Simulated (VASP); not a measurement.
# MnAs with PBE + D3(BJ) + U: from relaxation to properties, part 2 of 7

How well does PBE + D3(BJ) + U reproduce what experiment finds for MnAs? The cell is relaxed first, and properties follow on it. The start is a cell from a database of measured crystal structures.

VASP 6.6.1; PBE with D3(BJ), DFT+U (Mn d 3 eV), spin-polarised from a ferromagnetic start; plane waves and PAW (Mn_pv, As).

Still holding for the runs below: The magnetic state follows from one typed start and may not be the lowest. The k-mesh is coarse for a metal. A U on the itinerant d states of such a compound is hard to justify; it moves the bands at the Fermi level and favours large moments.

So far: The structure; Relaxing cell and atoms (PBE + D3(BJ) + U).

The database entry behind the starting cell differs from later determinations by our own check (0.1 to 0.3 % short, probably kX units), so it need not match the best structure at ambient conditions.

## (2) Relaxing cell and atoms (PBE + D3(BJ) + U) (continued)

The steps of the relaxation:

| step | energy less that of the first step (eV) | largest force (eV/Å) | pressure (GPa) | volume (Å³) |
| --- | --- | --- | --- | --- |
| 1 | 0.0000 | 0.0000 | 5.00 | 67.84 |
| 2 | -0.0897 | 0.0000 | -0.12 | 73.17 |
| 3 | -0.0897 | 0.0000 | -0.13 | 73.17 |
| 4 | -0.0962 | 0.0000 | -0.14 | 73.30 |
| 5 | -0.0987 | 0.0000 | -0.28 | 73.48 |
| 6 | -0.0989 | 0.0000 | -0.29 | 73.44 |
| 7 | -0.0990 | 0.0000 | 0.15 | 73.02 |
| 8 | -0.0991 | 0.0000 | -0.05 | 73.18 |

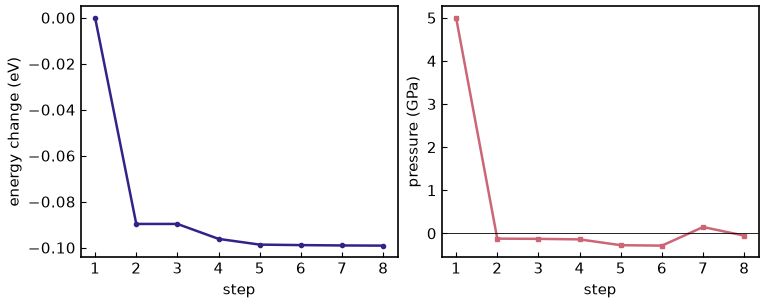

Energy and pressure along the relaxation.

| conventional cell, symmetrised | before | after | change |
| --- | --- | --- | --- |
| a (Å) | 3.710 | 3.762 | +1.4 % |
| b (Å) | 3.710 | 3.762 | +1.4 % |
| c (Å) | 5.691 | 5.971 | +4.9 % |
| volume (Å³/atom) | 16.96 | 18.30 | +7.9 % |

Final coordinates:

```cif
data_structure
_symmetry_space_group_name_H-M 'P 1'
_symmetry_Int_Tables_number 1
_cell_length_a 3.7619
_cell_length_b 3.7619
_cell_length_c 5.9710
_cell_angle_alpha 90.000
_cell_angle_beta 90.000
_cell_angle_gamma 120.000
_cell_volume 73.18
loop_
_atom_site_label
_atom_site_type_symbol
_atom_site_fract_x
_atom_site_fract_y
_atom_site_fract_z
_atom_site_occupancy
Mn1 Mn 0.00000 0.00000 0.00000 1
Mn2 Mn 0.00000 0.00000 0.50000 1
As3 As 0.33333 0.66667 0.25000 1
As4 As 0.66667 0.33333 0.75000 1
```

Numbers from this step:

| Quantity | Value |
| --- | --- |
| electrons | 36 |
| bands | 26 |
| irreducible k-points | 21 |
| symmetry operations | 24 |
| free energy (TOTEN) | -26.24 eV |
| energy at zero smearing | -26.23 eV |
| Fermi energy | 6.266 eV |
| pressure | -0.05379 GPa |
| moment of the cell, from the last line of the log | 7.992 μB |
| metallic | yes |
| SCF cycles over all ionic steps | 67 |

Spin moment in the PAW sphere by atom:

| atom | spin moment in the PAW sphere (μB) |
| --- | --- |
| Mn1 | 4.13 |
| Mn2 | 4.13 |
| As3 | -0.20 |
| As4 | -0.20 |

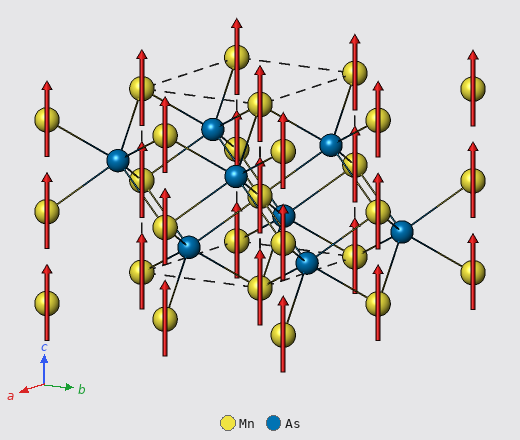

Spin moment in the PAW sphere as arrows, the longest 4.13 μB. Up and down stand for the sign. Arrows give size and sign along the axis of quantisation, drawn up and down the page. Bonds to atoms that aren't drawn are left out. 2×2×1 cells are drawn. Some periodic images of atoms are drawn too.

It ends with forces that vanish by symmetry and a pressure of -0.05 GPa. The volume lies +7.9 % from that of the database's start.

## (3) Second relaxation

A relaxation keeps the plane waves of the cell it began with, so it is repeated from the new cell, on a basis made for it.

INCAR reads:

```
SYSTEM = MnAs
PREC = Accurate
ENCUT = 400
EDIFF = 1E-06
NELM = 100
ISMEAR = 0
SIGMA = 0.05
LREAL = .FALSE.
ALGO = Normal
GGA = PE
IVDW = 12
NBANDS = 26
ISPIN = 2
MAGMOM = 4 4 0 0
LDAU = .TRUE.
LDAUTYPE = 2
LDAUL = 2 -1
LDAUU = 3 0
LDAUJ = 0 0
LDAUPRINT = 1
LASPH = .TRUE.
LMAXMIX = 4
LORBIT = 11
LWAVE = .FALSE.
LCHARG = .FALSE.
KPAR = 4
IBRION = 2
NSW = 60
ISIF = 3
EDIFFG = -0.01
```

POSCAR reads:

```
MnAs
1.0
    3.7619062128      0.0000000000      0.0000000000
   -1.8809531064      3.2579063469      0.0000000000
    0.0000000000      0.0000000000      5.9710216440
Mn As
2 2
Direct
    0.0000000000      0.0000000000      0.0000000000
    0.0000000000      0.0000000000      0.5000000000
    0.3333333333      0.6666666667      0.2500000000
    0.6666666667      0.3333333333      0.7500000000
```

KPOINTS reads:

```
Automatic mesh
0
Gamma
6 6 4
0 0 0
```

Potentials, in the order of the species: Mn_pv and As (PBE family, release 64).

The run is started by

```bash
$ mpirun -np 4 vasp_std
```

What it wrote:

```text
[... set-up lines as in an earlier step ...]
 entering main loop
       N       E                     dE             d eps       ncg     rms          rms(c)
DAV:   1     0.293964868824E+03    0.29396E+03   -0.17726E+04  2456   0.123E+03
DAV:   2    -0.801146953316E+01   -0.30198E+03   -0.29087E+03  2210   0.360E+02
DAV:   3    -0.253645421535E+02   -0.17353E+02   -0.16921E+02  2548   0.926E+01
DAV:   4    -0.257302669086E+02   -0.36572E+00   -0.36456E+00  2412   0.129E+01
DAV:   5    -0.257349797447E+02   -0.47128E-02   -0.47120E-02  2494   0.172E+00    0.152E+01
DAV:   6    -0.256177881176E+02    0.11719E+00   -0.29889E+01  2350   0.569E+01    0.195E+01
DAV:   7    -0.247882532509E+02    0.82953E+00   -0.56145E+00  2294   0.273E+01    0.737E+00
DAV:   8    -0.248809674699E+02   -0.92714E-01   -0.44806E-01  2540   0.504E+00    0.432E+00
DAV:   9    -0.248479752658E+02    0.32992E-01   -0.96319E-02  2462   0.286E+00    0.177E+00
DAV:  10    -0.248794794079E+02   -0.31504E-01   -0.29258E-02  2394   0.189E+00    0.472E-01
DAV:  11    -0.248817266750E+02   -0.22473E-02   -0.55178E-03  2478   0.504E-01    0.126E-01
DAV:  12    -0.248818842746E+02   -0.15760E-03   -0.52396E-04  2286   0.179E-01    0.704E-02
DAV:  13    -0.248819399850E+02   -0.55710E-04   -0.10834E-04  2614   0.775E-02    0.418E-02
DAV:  14    -0.248819466505E+02   -0.66654E-05   -0.17429E-05  2318   0.339E-02    0.280E-02
DAV:  15    -0.248819518175E+02   -0.51670E-05   -0.44785E-06  2070   0.196E-02    0.728E-03
DAV:  16    -0.248819516972E+02    0.12031E-06   -0.25292E-06  1770   0.929E-03
   1 F= -.26254900E+02 E0= -.26254278E+02  d E =-.262549E+02  mag=     7.9928
 curvature:   0.00 expect dE= 0.000E+00 dE for cont linesearch  0.000E+00
 trial: gam= 0.00000 g(F)=  0.154E-46 g(S)=  0.475E-06 ort = 0.000E+00 (trialstep = 0.100E+01)
 search vector abs. value=  0.475E-06
 reached required accuracy - stopping structural energy minimisation
```

The job ended after 22 s (4 MPI ranks of Intel Xeon Platinum 8259CL at 2.50GHz (Skylake/Cascade Lake), shared host; peak memory 0.89 GiB; 83 s of CPU time).

From OUTCAR (step 3):

```text
  LATTYP: Found a hexagonal cell.
 ALAT       =     3.7619062128
 C/A-ratio  =     1.5872329894

 Found     21 irreducible k-points:

   dimension x,y,z NGX =    28 NGY =   28 NGZ =   40
   dimension x,y,z NGXF=    56 NGYF=   56 NGZF=   80

   ENCUT  =  400.0 eV  29.40 Ry    5.42 a.u.   6.13  6.13  9.74*2*pi/ulx,y,z

   NELECT =      36.0000    total number of electrons

atom =   1  type =  1  l = 2

 onsite density matrix

spin component  1

  0.9044 -0.0000  0.0000  0.0214  0.0000
 -0.0000  0.8861 -0.0000 -0.0000  0.0214
  0.0000 -0.0000  0.9206  0.0000 -0.0000
  0.0214 -0.0000  0.0000  0.8861 -0.0000
  0.0000  0.0214 -0.0000 -0.0000  0.9044

spin component  2

  0.0763  0.0000  0.0000 -0.0639 -0.0000
  0.0000  0.1190  0.0000 -0.0000 -0.0639
  0.0000  0.0000  0.0528  0.0000 -0.0000
 -0.0639 -0.0000  0.0000  0.1190  0.0000
 -0.0000 -0.0639 -0.0000  0.0000  0.0763

 occupancies and eigenvectors

  o =  0.0302  v =  0.0000  0.0000  0.0000  0.0000  0.0000 -0.0000  0.5844  0.0000 -0.0000  0.8115      0.0000  0.0000  0.0000  0.0000  0.0000  0.0000  0.0000  0.0000  0.0000  0.0000
  o =  0.0302  v =  0.0000  0.0000  0.0000  0.0000  0.0000 -0.8115 -0.0000  0.0000 -0.5844 -0.0000      0.0000  0.0000  0.0000  0.0000  0.0000  0.0000  0.0000  0.0000  0.0000  0.0000
  o =  0.0528  v =  0.0000  0.0000  0.0000  0.0000  0.0000 -0.0000  0.0000 -1.0000 -0.0000  0.0000      0.0000  0.0000  0.0000  0.0000  0.0000  0.0000  0.0000  0.0000  0.0000  0.0000
  o =  0.1651  v =  0.0000  0.0000  0.0000  0.0000  0.0000  0.0000 -0.8115 -0.0000 -0.0000  0.5844      0.0000  0.0000  0.0000  0.0000  0.0000  0.0000  0.0000  0.0000  0.0000  0.0000
  o =  0.1651  v =  0.0000  0.0000  0.0000  0.0000  0.0000 -0.5844 -0.0000 -0.0000  0.8115  0.0000      0.0000  0.0000  0.0000  0.0000  0.0000  0.0000  0.0000  0.0000  0.0000  0.0000
  o =  0.8720  v =  0.0000 -0.8345  0.0000 -0.0000  0.5510  0.0000  0.0000  0.0000  0.0000  0.0000      0.0000  0.0000  0.0000  0.0000  0.0000  0.0000  0.0000  0.0000  0.0000  0.0000
  o =  0.8720  v =  0.5510  0.0000 -0.0000 -0.8345 -0.0000  0.0000  0.0000  0.0000  0.0000  0.0000      0.0000  0.0000  0.0000  0.0000  0.0000  0.0000  0.0000  0.0000  0.0000  0.0000
  o =  0.9185  v =  0.0000  0.5510  0.0000 -0.0000  0.8345  0.0000  0.0000  0.0000  0.0000  0.0000      0.0000  0.0000  0.0000  0.0000  0.0000  0.0000  0.0000  0.0000  0.0000  0.0000
  o =  0.9185  v = -0.8345  0.0000 -0.0000 -0.5510 -0.0000  0.0000  0.0000  0.0000  0.0000  0.0000      0.0000  0.0000  0.0000  0.0000  0.0000  0.0000  0.0000  0.0000  0.0000  0.0000
  o =  0.9206  v =  0.0000  0.0000 -1.0000  0.0000  0.0000  0.0000  0.0000  0.0000  0.0000  0.0000      0.0000  0.0000  0.0000  0.0000  0.0000  0.0000  0.0000  0.0000  0.0000  0.0000

atom =   2  type =  1  l = 2

 onsite density matrix

spin component  1

  0.9044  0.0000 -0.0000 -0.0214  0.0000
  0.0000  0.8861  0.0000 -0.0000 -0.0214
 -0.0000  0.0000  0.9206  0.0000 -0.0000
 -0.0214 -0.0000  0.0000  0.8861  0.0000
  0.0000 -0.0214 -0.0000  0.0000  0.9044

spin component  2

  0.0763 -0.0000  0.0000  0.0639 -0.0000
 -0.0000  0.1190 -0.0000 -0.0000  0.0639
  0.0000 -0.0000  0.0528 -0.0000 -0.0000
  0.0639 -0.0000 -0.0000  0.1190 -0.0000
 -0.0000  0.0639 -0.0000 -0.0000  0.0763

 occupancies and eigenvectors

  o =  0.0302  v =  0.0000  0.0000  0.0000  0.0000  0.0000 -0.0000 -0.5844  0.0000  0.0000  0.8115      0.0000  0.0000  0.0000  0.0000  0.0000  0.0000  0.0000  0.0000  0.0000  0.0000
  o =  0.0302  v =  0.0000  0.0000  0.0000  0.0000  0.0000 -0.8115  0.0000  0.0000  0.5844 -0.0000      0.0000  0.0000  0.0000  0.0000  0.0000  0.0000  0.0000  0.0000  0.0000  0.0000
  o =  0.0528  v =  0.0000  0.0000  0.0000  0.0000  0.0000  0.0000  0.0000  1.0000 -0.0000 -0.0000      0.0000  0.0000  0.0000  0.0000  0.0000  0.0000  0.0000  0.0000  0.0000  0.0000
  o =  0.1651  v =  0.0000  0.0000  0.0000  0.0000  0.0000  0.0000  0.8115 -0.0000  0.0000  0.5844      0.0000  0.0000  0.0000  0.0000  0.0000  0.0000  0.0000  0.0000  0.0000  0.0000
  o =  0.1651  v =  0.0000  0.0000  0.0000  0.0000  0.0000 -0.5844  0.0000 -0.0000 -0.8115  0.0000      0.0000  0.0000  0.0000  0.0000  0.0000  0.0000  0.0000  0.0000  0.0000  0.0000
  o =  0.8720  v = -0.0000  0.8345  0.0000 -0.0000  0.5510  0.0000  0.0000  0.0000  0.0000  0.0000      0.0000  0.0000  0.0000  0.0000  0.0000  0.0000  0.0000  0.0000  0.0000  0.0000
  o =  0.8720  v =  0.5510  0.0000  0.0000  0.8345  0.0000  0.0000  0.0000  0.0000  0.0000  0.0000      0.0000  0.0000  0.0000  0.0000  0.0000  0.0000  0.0000  0.0000  0.0000  0.0000
  o =  0.9185  v =  0.0000  0.5510 -0.0000 -0.0000 -0.8345  0.0000  0.0000  0.0000  0.0000  0.0000      0.0000  0.0000  0.0000  0.0000  0.0000  0.0000  0.0000  0.0000  0.0000  0.0000
  o =  0.9185  v =  0.8345 -0.0000  0.0000 -0.5510  0.0000  0.0000  0.0000  0.0000  0.0000  0.0000      0.0000  0.0000  0.0000  0.0000  0.0000  0.0000  0.0000  0.0000  0.0000  0.0000
  o =  0.9206  v =  0.0000 -0.0000 -1.0000 -0.0000  0.0000  0.0000  0.0000  0.0000  0.0000  0.0000      0.0000  0.0000  0.0000  0.0000  0.0000  0.0000  0.0000  0.0000  0.0000  0.0000

 E-fermi :   6.2656

 spin component 1
 k-point     1 :       0.0000    0.0000    0.0000
  band No.  band energies     occupation
    ...
     15       1.8321      1.00000
     16       1.8321      1.00000
     17       2.4067      1.00000
     18       2.4067      1.00000
     19       3.4928      1.00000
     20       6.8462      0.00000
     21       6.8462      0.00000
     22       7.3866      0.00000
     23       8.2960      0.00000
     24       8.2960      0.00000
    ...

 k-point     2 :       0.1667    0.0000    0.0000
  band No.  band energies     occupation
    ...
     17       2.3139      1.00000
     18       2.3986      1.00000
     19       3.4712      1.00000
     20       4.8943      1.00000
     21       6.1143      0.99999
     22       6.6828      0.00000
     23       7.5834      0.00000
     24       8.3799      0.00000
     25      11.0042      0.00000
     26      11.7948      0.00000

 k-point     3 :       0.3333   -0.0000    0.0000
  band No.  band energies     occupation
    ...
     18       2.3839      1.00000
     19       3.1276      1.00000
     20       3.3681      1.00000
     21       4.8294      1.00000
     22       4.9588      1.00000
     23       7.0463      0.00000
     24       8.4408      0.00000
     25      10.4705      0.00000
     26      11.0872      0.00000

 k-point     4 :       0.5000   -0.0000    0.0000
  band No.  band energies     occupation
    ...
     19       2.5172      1.00000
     20       3.0211      1.00000
     21       3.9554      1.00000
     22       4.3933      1.00000
     23       6.0816      1.00000
     24       8.4572      0.00000
     25      10.3783      0.00000
     26      10.4511      0.00000

 Edisp (eV)   -1.37295

  Total       0.00435     0.00435    -0.00124    -0.00000     0.00000     0.00000
  in kB       0.09527     0.09527    -0.02718    -0.00000     0.00000     0.00000
  external pressure =        0.05 kB  Pullay stress =        0.00 kB

  energy-cutoff  :      400.00
  volume of cell :       73.18
      direct lattice vectors                 reciprocal lattice vectors
     3.761906213  0.000000000  0.000000000     0.265822682  0.153472797  0.000000000
    -1.880953106  3.257906347  0.000000000     0.000000000  0.306945594  0.000000000
     0.000000000  0.000000000  5.971021644     0.000000000  0.000000000  0.167475528

 POSITION                                       TOTAL-FORCE (eV/Angst)
 -----------------------------------------------------------------------------------
      0.00000      0.00000      0.00000        -0.000000      0.000000     -0.000000
      0.00000      0.00000      2.98551        -0.000000      0.000000     -0.000000
     -0.00000      2.17194      1.49276         0.000000      0.000000     -0.000000
      1.88095      1.08597      4.47827        -0.000000     -0.000000      0.000000
 -----------------------------------------------------------------------------------
    total drift:                               -0.000000      0.000000     -0.000000

  FREE ENERGIE OF THE ION-ELECTRON SYSTEM (eV)
  ---------------------------------------------------
  free  energy   TOTEN  =       -26.2549003568 eV

  energy  without entropy=      -26.2536556776  energy(sigma->0) =      -26.25427802

 total charge
# of ion       s       p       d       tot
------------------------------------------
    1        0.277   6.230   4.925  11.432
    2        0.277   6.230   4.925  11.432
    3        1.242   1.534   0.032   2.807
    4        1.242   1.534   0.032   2.807
--------------------------------------------------
tot          3.038  15.528   9.912  28.478

 magnetization (x)
# of ion       s       p       d       tot
------------------------------------------
    1        0.049   0.033   4.050   4.131
    2        0.049   0.033   4.050   4.131
    3        0.020  -0.226   0.009  -0.197
    4        0.020  -0.226   0.009  -0.197
--------------------------------------------------
tot          0.137  -0.386   8.118   7.869

[... 4 parts as in an earlier step ...]

[... 11 further parts left out ...]
```

Little changed from the start: no atom moved by 0.005 Å and no cell edge by 0.1 %.

Numbers from this step:

* free energy (TOTEN): -26.25 eV
* energy at zero smearing: -26.25 eV
* pressure: 0.005445 GPa
* moment of the cell, from the last line of the log: 7.993 μB
* SCF cycles over all ionic steps: 16

It ends with forces that vanish by symmetry and a pressure of 0.01 GPa. The volume moved by under 0.01 %: the run met its threshold at the first step.

(Continued in part 3 of 7.)

[Lines on the potential files, build, host, timing and source positions are cut from VASP's logs without a mark.]

[Logs are printed without paths, hosts, clocks, repeated set-up lines and the standing remarks that a program may print on its own settings, such as how far it seeks lower states.]

[Hosts, paths, dates, database ids (printed as entryN), source tags and the programs' standing remarks are cut or masked in the printed files.]

[A measured line is paired with the nearest computed mode of its activity, which favours agreement.]

[In band tables of VASP the shares of atoms and orbitals are scaled to a sum of 1 inside the atoms' spheres.]
